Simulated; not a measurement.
# Quasiparticle gap of Sb2Ru (Pnnm)

How far does one-shot GW move the r2SCAN gap of Sb2Ru (Pnnm)?

Main program and level: unnamed code; r2SCAN, then G0W0 on it, plane waves, PAW.

**The experiments to reproduce.**

- Gap 0.29 eV: transport gap from activated resistivity above 250 K, current along c; electrical resistivity, Arrhenius fit; bulk crystal (single crystal grown by self-flux) (“Huge Thermoelectric Power Factor: FeSb2 versus FeAs2 and RuSb2”, 2009, arxiv:0910.0784).

This is a report of a sequence of runs, with most program output left out.

## 1. Starting point

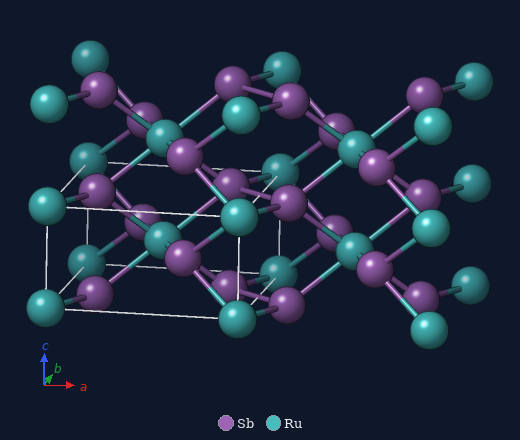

Start, viewed slightly off an axis; antimony purple, ruthenium teal. 2×1×2 cells are drawn. Some periodic images of atoms are drawn too.

As a file:

```cif
data_structure
_symmetry_space_group_name_H-M 'Pnnm'
_symmetry_Int_Tables_number 58
_cell_length_a 5.9514
_cell_length_b 6.6743
_cell_length_c 3.1790
_cell_angle_alpha 90.000
_cell_angle_beta 90.000
_cell_angle_gamma 90.000
_cell_volume 126.27
loop_
_atom_site_label
_atom_site_type_symbol
_atom_site_symmetry_multiplicity
_atom_site_Wyckoff_symbol
_atom_site_fract_x
_atom_site_fract_y
_atom_site_fract_z
_atom_site_occupancy
Sb1 Sb 4 g 0.18120 0.35900 0.00000 1
Ru1 Ru 2 a 0.00000 0.00000 0.00000 1
```

The cell and positions come from the Crystallography Open Database and are kept as given unless a step says otherwise. Spin-orbit coupling is left out unless a step names it.

## 2. The r2SCAN band structure

Levels along a band path, at the cheap level, show where the edges lie and whether the meshes to come will hold them.

This step: DFT, r2SCAN, plane waves, PAW; PAW set soft_1.

input.yaml reads:

```yaml
crystal:
  lattice:
    - [5.9514, 0.0, 0.0]
    - [0.0, 6.6743, 0.0]
    - [0.0, 0.0, 3.179]
  atoms:
    - { symbol: Sb, position: [0.1812, 0.359, 0.0] }
    - { symbol: Sb, position: [0.8188, 0.641, 0.0] }
    - { symbol: Sb, position: [0.6812, 0.141, 0.5] }
    - { symbol: Sb, position: [0.3188, 0.859, 0.5] }
    - { symbol: Ru, position: [0.0, 0.0, 0.0] }
    - { symbol: Ru, position: [0.5, 0.5, 0.5] }
kpoints:
  mp_grid: { grid: [4, 4, 8] }
  band_path:
    path:
      - [[0.0, 0.0, 0.0], [0.5, 0.0, 0.0], [0.5, 0.5, 0.0], [0.0, 0.5, 0.0], [0.0, 0.0, 0.0], [0.0, 0.0, 0.5], [0.5, 0.0, 0.5], [0.5, 0.5, 0.5], [0.0, 0.5, 0.5], [0.0, 0.0, 0.5]]
      - [[0.5, 0.0, 0.0], [0.5, 0.0, 0.5]]
      - [[0.0, 0.5, 0.0], [0.0, 0.5, 0.5]]
      - [[0.5, 0.5, 0.0], [0.5, 0.5, 0.5]]
    npoints: 10
hamiltonian:
  xc: r2scan
  pseudopotentials: { kind: paw, paw: { folder: soft_1 } }
scf:
  occupations: { method: fermi_dirac, width: 0.02 }
  n_extra_bands: 6
output:
  eigenvalues: true
  write_density: true
  write_potential: true
  elf: true
  volumetric_format: npy
```

Run with:

```
dft run input.yaml --threads 4 --pin off --max-ram 138240MiB --backend cuda --events-out ev --progress --plain --runs-dir out --devices 1 --max-vram 26GiB
```

The job ended after 7.4 s (1 × NVIDIA H100 80GB HBM3 (shared by 3 runs) with 4 threads of AMD EPYC 7R13 (Zen 3), shared host; peak memory 1.3 GiB; 9.1 s of CPU time).

This step gave:

```
filled bands         : 46
gap                  : 0.1717 eV
valence top at       : R
conduction bottom at : k = (0.000, 0.000, 0.300)
least direct gap     : 0.6532 eV
```

The gap is indirect, with the least direct gap 0.48 eV higher.

Electronic bands along the path, in eV, zero at the top of the highest nominally filled band:

```csv
point,band 43,band 44,band 45,band 46,band 47,band 48,band 49,band 50
Γ,-1.26,-0.79,-0.75,-0.72,1.96,2.59,3.78,4.24
X,-0.87,-0.87,-0.85,-0.85,3.11,3.11,4.20,4.20
S,-0.90,-0.90,-0.76,-0.76,1.59,1.59,4.57,4.57
Y,-0.88,-0.88,-0.60,-0.60,2.63,2.63,3.07,3.07
Γ,-1.26,-0.79,-0.75,-0.72,1.96,2.59,3.78,4.24
Z,-1.49,-1.49,-0.77,-0.77,0.74,0.74,2.20,2.20
U,-1.63,-1.63,-1.03,-1.03,1.17,1.17,2.11,2.11
R,-1.68,-1.68,0.00,0.00,0.81,0.81,2.63,2.63
T,-1.82,-1.82,-0.21,-0.21,0.70,0.70,1.14,1.14
Z,-1.49,-1.49,-0.77,-0.77,0.74,0.74,2.20,2.20
jump to X,-0.87,-0.87,-0.85,-0.85,3.11,3.11,4.20,4.20
U,-1.63,-1.63,-1.03,-1.03,1.17,1.17,2.11,2.11
jump to Y,-0.88,-0.88,-0.60,-0.60,2.63,2.63,3.07,3.07
T,-1.82,-1.82,-0.21,-0.21,0.70,0.70,1.14,1.14
jump to S,-0.90,-0.90,-0.76,-0.76,1.59,1.59,4.57,4.57
R,-1.68,-1.68,0.00,0.00,0.81,0.81,2.63,2.63
```

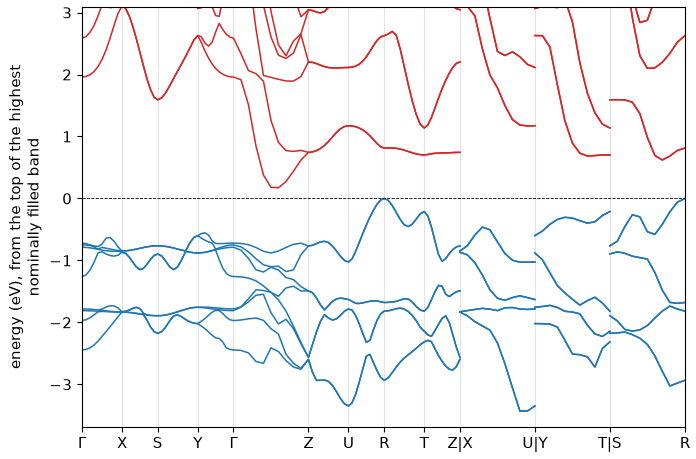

Electronic bands along the path; lines of filled and empty bands in two colours.

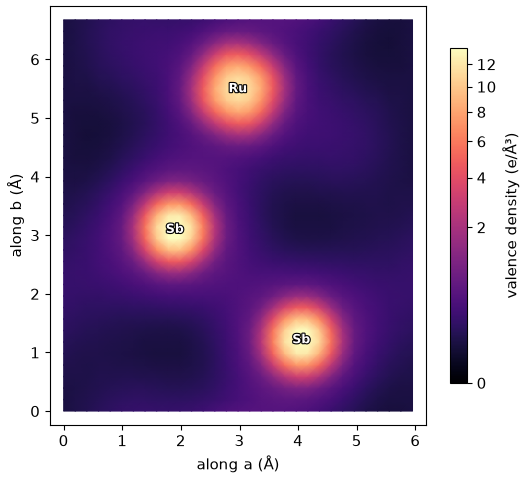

Valence density in the ab plane at fractional z = 0.000, with atoms of Sb and Ru within 0.2 Å of it. It is the smooth field of the valence electrons, not physical close to the nuclei. The map starts off the cell's origin, so that atoms lie inside it. The colour scale is stretched toward low values.

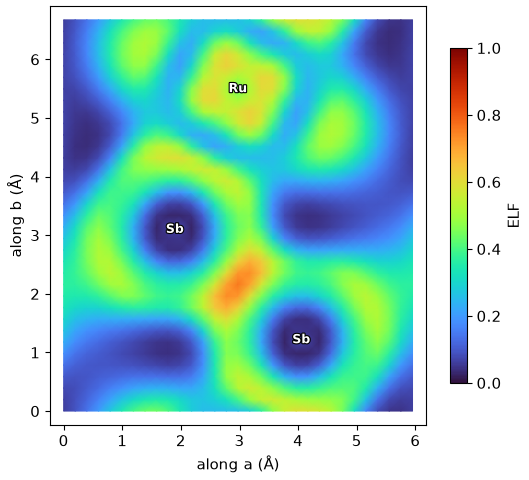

ELF in the ab plane at fractional z = 0.000, with atoms of Sb and Ru within 0.2 Å of it. It is the smooth field of the valence electrons, not physical close to the nuclei. The map starts off the cell's origin, so that atoms lie inside it.

## 3. One-shot GW

Now the one-shot GW correction: screening in the RPA, then the self-energy of the levels asked for. This step takes hard PAW files.

This step: G0W0 on r2SCAN, plane waves, PAW.

input.yaml reads:

```yaml
crystal:
  lattice:
    - [5.9514, 0.0, 0.0]
    - [0.0, 6.6743, 0.0]
    - [0.0, 0.0, 3.179]
  atoms:
    - { symbol: Sb, position: [0.1812, 0.359, 0.0] }
    - { symbol: Sb, position: [0.8188, 0.641, 0.0] }
    - { symbol: Sb, position: [0.6812, 0.141, 0.5] }
    - { symbol: Sb, position: [0.3188, 0.859, 0.5] }
    - { symbol: Ru, position: [0.0, 0.0, 0.0] }
    - { symbol: Ru, position: [0.5, 0.5, 0.5] }
kpoints:
  mp_grid: { grid: [4, 4, 6] }
hamiltonian:
  xc: r2scan
  pseudopotentials: { kind: paw, source: dft }
scf:
  occupations: { method: fixed }
gw:
  n_empty_bands: 1272
  ecut_chi: 270.0
  qp_bands: [v2, c2]
  qp_kpoints: band_edges
  screening: { model: contour_deformation }
```

Wall time 14 min (1 × NVIDIA H100 80GB HBM3 (shared by 3 runs) with 4 threads); peak memory 19 GiB; 28 min of CPU time.

Numbers from this step:

```
bands summed                                 : 1330
RPA ε∞ on this mesh (eigenvalues)            : 16.78, 20.52, 26.16
plane waves in the screening matrix          : 1259
q-points in the mesh                         : 96
G0W0 gap on the mesh                         : 0.7084 eV
k of the valence top                         : -0.5, -0.5, -0.5
k of the conduction bottom                   : 0, 0, 0.3333
starting gap on the mesh                     : 0.2334 eV
Z at the valence top                         : 0.7779
Z at the conduction bottom                   : 0.7178
least direct G0W0 gap on the computed points : 1.125 eV
```

The gap on the mesh goes from 0.23 eV to 0.71 eV, a correction of +0.47 eV. Between the two edge states, bare exchange in place of the xc potential would open the gap by 4.54 eV, and correlation takes back 4.07 eV. The start differs from the 0.17 eV found before because this mesh misses an edge (the files differ too).

Limits: finite bands, cutoff and mesh; model gap, bands may invert with spin-orbit coupling; no spin polarisation; d states lean on the start; no spin-orbit coupling; coarse k mesh. v1 is the top filled band, c1 the lowest empty one. The levels before and after the correction (eV, zero at the valence-band top of each column):

```csv
,conduction bottom,valence top
Kohn-Sham,0.23,0.00
G0W0,0.71,0.00
```

|  | level | occupation | energy (eV) |
| --- | --- | --- | --- |
| Kohn-Sham | (0 0 0.333) v2 | 2 | -1.141 |
| Kohn-Sham | (0 0 0.333) v1 | 2 | -0.808 |
| Kohn-Sham | (0 0 0.333) c1 | 0 | 0.233 |
| Kohn-Sham | (0 0 0.333) c2 | 0 | 0.800 |
| Kohn-Sham | (-0.5 -0.5 -0.5) v2-v1 | 2 | 0.000 |
| Kohn-Sham | (-0.5 -0.5 -0.5) c1-c2 | 0 | 0.815 |
| G0W0 | (0 0 0.333) v2 | 2 | -0.978 |
| G0W0 | (0 0 0.333) v1 | 2 | -0.452 |
| G0W0 | (0 0 0.333) c1 | 0 | 0.708 |
| G0W0 | (0 0 0.333) c2 | 0 | 1.115 |
| G0W0 | (-0.5 -0.5 -0.5) v2-v1 | 2 | 0.000 |
| G0W0 | (-0.5 -0.5 -0.5) c1-c2 | 0 | 1.315 |

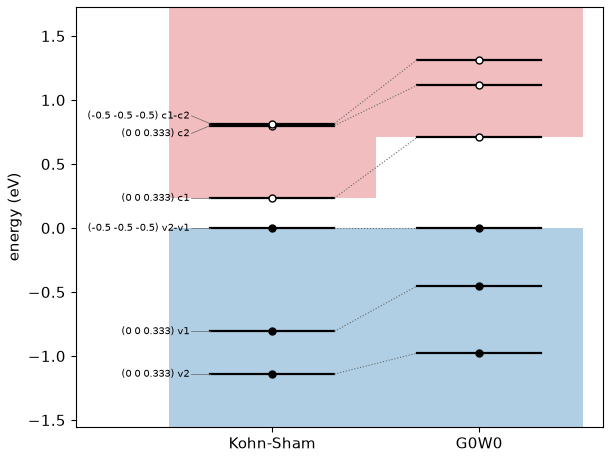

Levels before and after the correction. Shaded: valence and conduction bands. Filled marks are occupied levels, open marks empty ones.

The parts of the quasiparticle energy at the two band edges (eV; QP = start + Σx + Σc − Vxc):

```csv
run,edge,start,Σx,Σc,Vxc,Z,QP
G0W0,valence top,16.16,-16.85,0.70,-15.83,0.78,15.84
G0W0,conduction bottom,16.40,-18.69,-3.37,-22.21,0.72,16.55
```

The mesh misses an edge: the r2SCAN gap is 0.23 eV on it and 0.17 eV over path and its own mesh together. Taking the shift of +0.47 eV as rigid gives 0.65 eV for the zone.

## 4. What spin-orbit coupling does to the gap

The many-body steps leave out spin-orbit coupling, so its effect is taken from a two-component run, with twice the bands.

This step: DFT, r2SCAN with spin-orbit coupling, plane waves, PAW; PAW set soft_1.

input.yaml reads:

```yaml
crystal:
  lattice:
    - [5.9514, 0.0, 0.0]
    - [0.0, 6.6743, 0.0]
    - [0.0, 0.0, 3.179]
  atoms:
    - { symbol: Sb, position: [0.1812, 0.359, 0.0] }
    - { symbol: Sb, position: [0.8188, 0.641, 0.0] }
    - { symbol: Sb, position: [0.6812, 0.141, 0.5] }
    - { symbol: Sb, position: [0.3188, 0.859, 0.5] }
    - { symbol: Ru, position: [0.0, 0.0, 0.0] }
    - { symbol: Ru, position: [0.5, 0.5, 0.5] }
kpoints:
  mp_grid: { grid: [4, 4, 8] }
  band_path:
    path:
      - [0.0, 0.0, 0.0]
      - [0.5, 0.0, 0.0]
      - [0.5, 0.5, 0.0]
      - [0.0, 0.5, 0.0]
      - [0.0, 0.0, 0.5]
      - [0.5, 0.0, 0.5]
      - [0.5, 0.5, 0.5]
      - [0.0, 0.5, 0.5]
      - [0.0, 0.0, 0.3]
      - [0.0, 0.25, 0.25]
    npoints: 1
hamiltonian:
  xc: r2scan
  pseudopotentials: { kind: paw_fr, paw: { folder: soft_1 } }
scf:
  occupations: { method: fermi_dirac, width: 0.02 }
  n_extra_bands: 12
magnetization:
  noncollinear: true
  spin_orbit: true
output:
  eigenvalues: true
```

It took 16 s on 1 × NVIDIA H100 80GB HBM3 (shared by 3 runs) with 4 threads; peak memory 1.3 GiB; 23 s of CPU time.

Numbers from this step:

| Property | Result |
| --- | --- |
| gap | 0.1974 eV |
| valence top at | R |
| conduction bottom at | k = (0.000, 0.000, 0.300) |
| least direct gap | 0.6652 eV |

The gap stands +0.03 eV against r2SCAN.

With spin-orbit coupling the r2SCAN gap goes from 0.172 eV to 0.197 eV, a change of +0.026 eV, read at the same corners and edge points and on the mesh. Added to the G0W0 gap, 0.647 eV (0.708 eV on the mesh, less 0.062 eV for edges off it), it gives 0.672 eV.

## 5. Outcome

| Property | Result |
| --- | --- |
| r2SCAN gap | 0.17 eV, indirect |
| G0W0 gap on the mesh | 0.71 eV, from k = (-0.500, -0.500, -0.500) to k = (0.000, 0.000, 0.333) |
| G0W0 gap over the zone (rigid shift) | 0.65 eV |
| with the spin-orbit change | 0.67 eV |
| GW settings | 4×4×6 mesh, 1272 empty bands, screening to 270 eV, hard PAW files |
| known limits | not at the basis limit; no spin polarisation; d states lean on the start; coarse k mesh |

What this shows: G0W0 changes the gap by +0.47 eV, from 0.23 eV to 0.71 eV on the mesh: the valence edge shifts by −0.32 eV and the conduction edge by +0.16 eV on the run's own scale. Z is 0.78 and 0.72 at the edges, as usual for well-defined quasiparticles. The GW step took 14 min, about 111 times the 7.4 s of the r2SCAN step. The run is at finite bands, cutoff and mesh; with a second rung (808 bands and 190 eV gave 0.76 eV, 1330 bands and 270 eV 0.71 eV), a line in one over the bands estimates the limit at 0.63 eV on this mesh. Against experiment, by G0W0@r2SCAN with the spin-orbit change: the gap of 0.67 eV lies +0.38 eV from the measured 0.29 eV (transport, 2009). The step to the limit would move the fundamental gap by −0.08 eV. The calculation has static nuclei and no excitons; a measured gap holds zero-point and thermal motion, which mostly lowers it. The 4×4×6 mesh is coarse for this cell (its supercell is 19 Å along the shortest edge). The RPA ε∞ on it, from the r2SCAN start, is 16.78, 20.52 and 26.16; such meshes misread the long-range screening, most where the gap is narrow. The runs have no spin polarisation. For a closed low-spin shell that is the natural state; where a d or f shell is open it is a constraint, and the gap is then not the crystal's own. With d states at the gap, one-shot GW leans hard on its start.

[Paths, hosts, dates, memory and timing lines, banners, echoed tables and standing remarks are left out of the program output.]

[Logs are printed without paths, hosts, clocks, repeated set-up lines and the standing remarks that a program may print on its own settings, such as how far it seeks lower states.]

[Runs of the session that timed out or met a known fault of the program may be left out.]

[Cells called generated may have been cut or substituted from an entry of the Crystallography Open Database or the Materials Project.]

[Hosts, paths, dates, database ids (printed as entryN), source tags and the programs' standing remarks are cut or masked in the printed files.]
